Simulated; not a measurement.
# Lattice dynamics of LuN (Fm-3m)

The cell of LuN (Fm-3m) is at rest. What are its phonons? After the zone centre comes a 4×4×4 q mesh on a 16×16×16 k mesh.

Method: DFT PBEsol, scalar-relativistic, plane waves, PAW; PAW set soft_1.

## 1. The structure

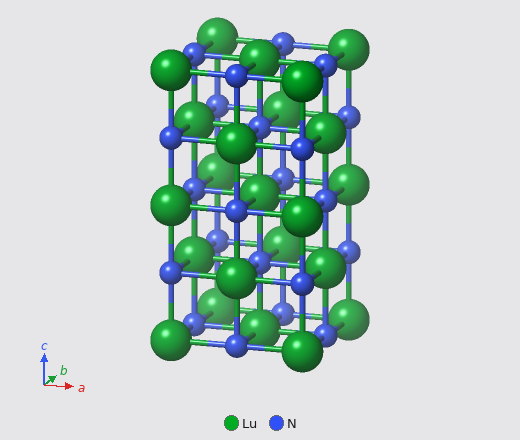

Start, viewed slightly off an axis; lutetium green, nitrogen blue. 1×1×2 cells are drawn. This picture shows the conventional cell, with its axes. Some periodic images of atoms are drawn too.

As a file:

```
Lu N
1.0
     0.00000    2.35087    2.35087
     2.35087    0.00000    2.35087
     2.35087    2.35087    0.00000
Lu N
1 1
Direct
  0.00000 0.00000 0.00000
  0.50000 0.50000 0.50000
```

## 2. Zone-centre response

The cell comes from relaxations at this level that are not shown. The zone centre comes first: it holds the modes that light can see, as far as symmetry allows. No field response is asked, since the mesh shows no gap.

input.yaml

```yaml
crystal:
  lattice:
    - [0.0, 2.3508731303, 2.3508731303]
    - [2.3508731303, 0.0, 2.3508731303]
    - [2.3508731303, 2.3508731303, 0.0]
  atoms:
    - { symbol: Lu, position: [0.0, 0.0, 0.0] }
    - { symbol: "N", position: [0.5, 0.5, 0.5] }
kpoints:
  mp_grid: { grid: [16, 16, 16] }
hamiltonian:
  xc: pbesol
  pseudopotentials: { kind: paw, paw: { folder: soft_1 }, xc_functional: pbe }
scf:
  occupations: { method: methfessel_paxton, width: 0.2 }
output:
  eigenvalues: true
phonons:
  method: dfpt
```

Run with:

```bash
$ dft run input.yaml --threads 4 --pin off --max-ram 10240MiB --backend cpu --events-out ev --progress --plain --runs-dir out
```

Numbers of over 12 decimals in the logs are rounded to 6 here.

Output:

```text
Engine: dft, aarch64-unknown-linux-gnu
Pseudopotentials: kind: paw
Pseudopotential: Lu, paw, valence charge 25, recommended cutoff 420 eV (normal), soft_1/Lu.paw
Pseudopotential: N, paw, valence charge 5, recommended cutoff 420 eV (normal), soft_1/N.paw
Functional definition: PBEsol
  exchange = pbesol_x
  correlation = pbesol_c
Crystal: 2 atoms, lattice volume = 25.985 Å³
Basis set: ecut = 420 eV, 531 PW (Γ), exchange–correlation on 48×48×48 points (8 copies of the dense FFT grid, shifted against one another)
Bands: 19, of which v1, the nominal top of the filled ones, is band 15 counted from 1 (14 counted from 0)
Symmetry: 48 space group operations
k-points: 349 of 4096 (irreducible under 8 space group operations, time reversal used)
Non-local potential: Lu, projectors of the file, l = 0: 3, l = 1: 2, l = 2: 2, l = 3: 3
Non-local potential: N, projectors of the file, l = 0: 2, l = 1: 2, l = 2: 1
PAW form: soft (Blöchl's): semilocal exchange-correlation on the pseudo side does not see the compensation charge
PAW frozen core: Lu, regenerated for the run's functional, and the local potential with it (the file was generated under x = pbe(κ = 0.804, μ = 0.219515), c = pbe(β = 0.066725))
PAW frozen core: N, regenerated for the run's functional, and the local potential with it (the file was generated under x = pbe(κ = 0.804, μ = 0.219515), c = pbe(β = 0.066725))
PAW one-centre angular grid: Lu, 590 points (default); XC on 64 Gauss nodes
PAW one-centre angular grid: N, 110 points (default); XC on 64 Gauss nodes
Initial density: superposition of atomic densities (chi_scale 0.1, normalization cell, long waves kept (reshape's long-wave potential 0.00 eV rms))
Initial wavefunctions: pseudopotential atomic-orbital guess
Functional: x = pbesol(κ = 0.804, μ = 0.123457), c = pbesol(β = 0.046)
SCF iter   1: F=—  HF=-14994.532625 eV  |F-HF|=—  |Δ(HF+E_count)|=         —  Δρ=5.03e-2  dr2=4.87e-1  ethr=3.10e-3  ⟨swp⟩=5.3  Hψ=37905  notcnv=0
preconditioner: auto → Kerker (q_TF=auto, 2.794 Å⁻¹)  [metal: Δε(μ)=0.114 eV  Ē_g=14.730 eV  σ=0.200 eV  W_gap=0.41  n_scr=14 (ndim 8)  ℏωp=38.5 eV  f_vac=0.000  D(μ)=0.03/eV (n_scr^D=0)]
SCF iter   2: F=—  HF=-14994.474298 eV  |F-HF|=—  |Δ(HF+E_count)|=   5.83e-2  S|Δr|=    0.00e0  Δρ=3.16e-2  dr2=1.63e-1  ethr=1.62e-3  ⟨swp⟩=2.6  Hψ=14190  notcnv=0
SCF iter   3: F=—  HF=-14994.465531 eV  |F-HF|=—  |Δ(HF+E_count)|=   8.77e-3  S|Δr|=    0.00e0  Δρ=1.13e-2  dr2=3.39e-2  ethr=5.44e-4  ⟨swp⟩=2.3  Hψ=11298  notcnv=0
SCF iter   4: F=—  HF=-14994.444657 eV  |F-HF|=—  |Δ(HF+E_count)|=   2.09e-2  S|Δr|=    0.00e0  Δρ=5.54e-3  dr2=6.09e-3  ethr=1.13e-4  ⟨swp⟩=3.2  Hψ=18914  notcnv=0
SCF iter   5: F=—  HF=-14994.443725 eV  |F-HF|=—  |Δ(HF+E_count)|=   9.31e-4  S|Δr|=    0.00e0  Δρ=2.69e-3  dr2=1.17e-3  ethr=2.03e-5  ⟨swp⟩=3.2  Hψ=13853  notcnv=0
SCF iter   6: F=—  HF=-14994.444235 eV  |F-HF|=—  |Δ(HF+E_count)|=   5.10e-4  S|Δr|=    0.00e0  Δρ=7.15e-4  dr2=9.78e-5  ethr=3.89e-6  ⟨swp⟩=2.5  Hψ=12114  notcnv=0
SCF iter   7: F=—  HF=-14994.444244 eV  |F-HF|=—  |Δ(HF+E_count)|=   8.82e-6  S|Δr|=    0.00e0  Δρ=1.70e-4  dr2=5.68e-6  ethr=3.26e-7  ⟨swp⟩=2.2  Hψ=11621  notcnv=0
SCF iter   8: F=—  HF=-14994.444245 eV  |F-HF|=—  |Δ(HF+E_count)|=   1.31e-6  S|Δr|=    0.00e0  Δρ=6.51e-5  dr2=6.98e-7  ethr=1.89e-8  ⟨swp⟩=2.6  Hψ=12642  notcnv=0
SCF iter   9: F=—  HF=-14994.444245 eV  |F-HF|=—  |Δ(HF+E_count)|=   4.37e-8  S|Δr|=    0.00e0  Δρ=1.27e-5  dr2=2.59e-8  ethr=2.33e-9  ⟨swp⟩=3.2  Hψ=15437  notcnv=0
SCF iter  10: F=—  HF=-14994.444245 eV  |F-HF|=—  |Δ(HF+E_count)|=   9.61e-9  S|Δr|=    0.00e0  Δρ=4.03e-6  dr2=3.31e-9  ethr=8.63e-11  ⟨swp⟩=2.7  Hψ=12768  notcnv=0
SCF iter  11: F=—  HF=-14994.444245 eV  |F-HF|=—  |Δ(HF+E_count)|=  7.22e-10  S|Δr|=    0.00e0  Δρ=5.15e-7  dr2=5.25e-11  ethr=1.10e-11  ⟨swp⟩=2.5  Hψ=12402  notcnv=0
SCF iter  12: F=-14994.444245 eV  HF=-14994.444245 eV  |F-HF|=1.27e-11  |Δ(HF+E_count)|=  1.82e-12  S|Δr|=    0.00e0  Δρ=1.16e-7  dr2=3.32e-12  ethr=1.00e-12  ⟨swp⟩=10.0  Hψ=51777  notcnv=0
SCF 1 converged in 12 iterations: F = -14994.444245 eV  dr2 = 3.32e-12
  greatest PAW one-centre occupation: 0.998 electrons in one spin orbital (limit 2), on the Lu atom at site 0 (counted from 0), in its partial waves of l = 0
DFPT response loops at Γ: preconditioner auto → Kerker (q_TF=auto, 2.794 Å⁻¹) (partly filled bands, converged f_vac=0.000); β = 1.00, the filter's whole step (`scf.mixing.beta` (0.50) is not read by the response loops under this deck's `scf.mixing.preconditioner`; to damp them name `kerker` or `kerker_dos`, under which they read `scf.mixing.beta`, and type it under 1.00, their step now; both keys bind the ground state too); Broyden in place of MSR1
SCF converged after 12 iterations
Stability not checked: this state was not tested for a lower state beside it, because cold or Methfessel-Paxton smearing, or corrected tetrahedra, fill the levels in a way that the test cannot read (fill_not_monotonic; see scf.lower_state_search)
Free energy (F): -14994.444245 eV
Harris-Foulkes:  -14994.444245 eV  (|F-HF|=1.27e-11)
Internal energy: -14994.444596 eV  (E = F + TS)
E sigma→0 (E₀):  -14994.444333 eV
Entropy (-TS):   0.000351 eV (0.176 meV/atom)
Fermi energy:    17.218139 eV
Step filling:    the computed levels leave a gap of 0.0000 eV = 0.0 smearing widths at the electron count; against every level under it full and every level over it empty, smearing changes F+E_penalty+E_count by +0.026 meV and its σ→0 estimate by -0.061 meV
--- Per-component energies (eV) ---
  E_band       = 171.540602
  E_kinetic    = 552.168691
  E_local      = -6164.355659  (includes V_loc(G=0)·N_el)
  E_nonlocal   = 717.592292
  E_hartree    = 2570.667636
  E_xc         = -268.365919
  E_vxc        = -331.274696  (∫ρ·V_xc dr)
  E_paw        = -7422.649156  (= ΣΔE_a)
  E_vpaw       = 256.073917  (= ΣTr[D̂ρ^β])
  E_aug_tail   = 0.000835  (compensation charges beyond the density's cutoff)
  E_ewald      = -4980.723298
  E_core_change = 1.219983  (= ΣΔE_core)
  E_smearing   = 0.000351  (= −TS)
  E_closure    = 0.000000  (closes the sum)
  Σ components = -14994.444245   (vs F -14994.444245, Δ=0.00e0)
--- Band table (eV; the first three rows and the last of 349) ---
  k-point 0: bands = [... 11 lower, 14.1376, 17.3167, 17.3167, 17.3167, 20.3995, 20.3995, 20.3995, 20.8842]
  k-point 1: bands = [... 11 lower, 14.1377, 16.9779, 17.1404, 17.1404, 20.4484, 20.5226, 20.5226, 21.1912]
  k-point 2: bands = [... 11 lower, 14.1383, 16.2345, 16.7072, 16.7072, 20.5289, 20.8608, 20.8608, 21.9459]
  k-point 348: bands = [... 11 lower, 14.1267, 14.8179, 14.9609, 14.9609, 21.4807, 21.4807, 25.6939, 26.2944]
--- Phonons (Γ-DFPT): 2 representative perturbations + reference, on 349 of 4096 k-points (Σ response iterations 7) ---
  k mesh reduced under 8 symmetry operations, with k and −k counted as one. Each operation leaves every solved perturbation unchanged. A smaller set is not used because it would not reduce the number of displacements times k-points to solve
  ASR residual: 6.943e-5 → 0.000e0 eV/Å²; symmetrization residual: 6.175e-7 eV/Å²
  ASR residual per site (eV/Å²): 4.85e-5 6.94e-5
  Γ frequencies (cm⁻¹): 0.00 0.00 0.00 235.29 235.29 235.29
  non-analytic LO–TO correction: not included (Born effective charges unavailable; polar crystals: no LO–TO splitting at Γ)
```

The job ended after 14 s (4 threads of Arm Neoverse V2, shared host; peak memory 0.81 GiB; 50 s of CPU time).

Reading the cycles: dr2 is the Hartree energy of the density residual (eV), the measure of convergence; HF is the Harris–Foulkes estimate of the energy, which meets the free energy F at convergence.

This step gave:

- volume per atom: 12.99 Å³
- gap on the k-mesh: 0 eV
- sum-rule residual before enforcement: 6.94e-5 eV/Å²
- point group: m-3m
- highest optical mode at the zone centre (no LO-TO term): 235.3 cm⁻¹
- lowest optical zone-centre mode: 235.3 cm⁻¹

Patterns of degenerate modes are one choice out of their space. The modes at Γ (shares of kinetic energy by element, %):

| mode | frequency (cm⁻¹) | symmetry | Lu % | N % |
| --- | --- | --- | --- | --- |
| 1 | 0.0 | acoustic | 93 | 7 |
| 2 | 0.0 | acoustic | 93 | 7 |
| 3 | 0.0 | acoustic | 93 | 7 |
| 4 | 235.3 | T1u | 7 | 93 |
| 5 | 235.3 | T1u | 7 | 93 |
| 6 | 235.3 | T1u | 7 | 93 |

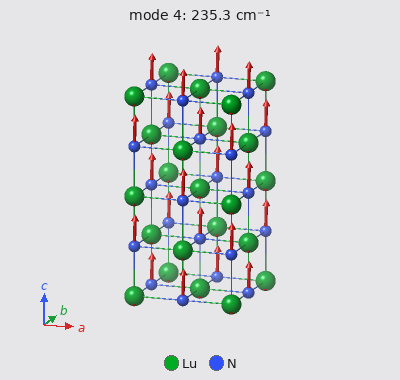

Displacement patterns of mode 4 at Γ; arrows are exaggerated. 1×1×2 conventional cells are drawn. Some periodic images of atoms are drawn too.

Before it was imposed, the acoustic sum rule was missed by 6.9e-5 eV/Å². Small misses are needed for a sound result but don't prove that mesh and cutoff are converged. The lowest optical mode is real, 235 cm⁻¹.

(Part 1 of 2 ends here.)

[Logs are printed without paths, hosts, clocks, repeated set-up lines and the standing remarks that a program may print on its own settings, such as how far it seeks lower states.]

[Hosts, paths, dates, database ids (printed as entryN), source tags and the programs' standing remarks are cut or masked in the printed files.]
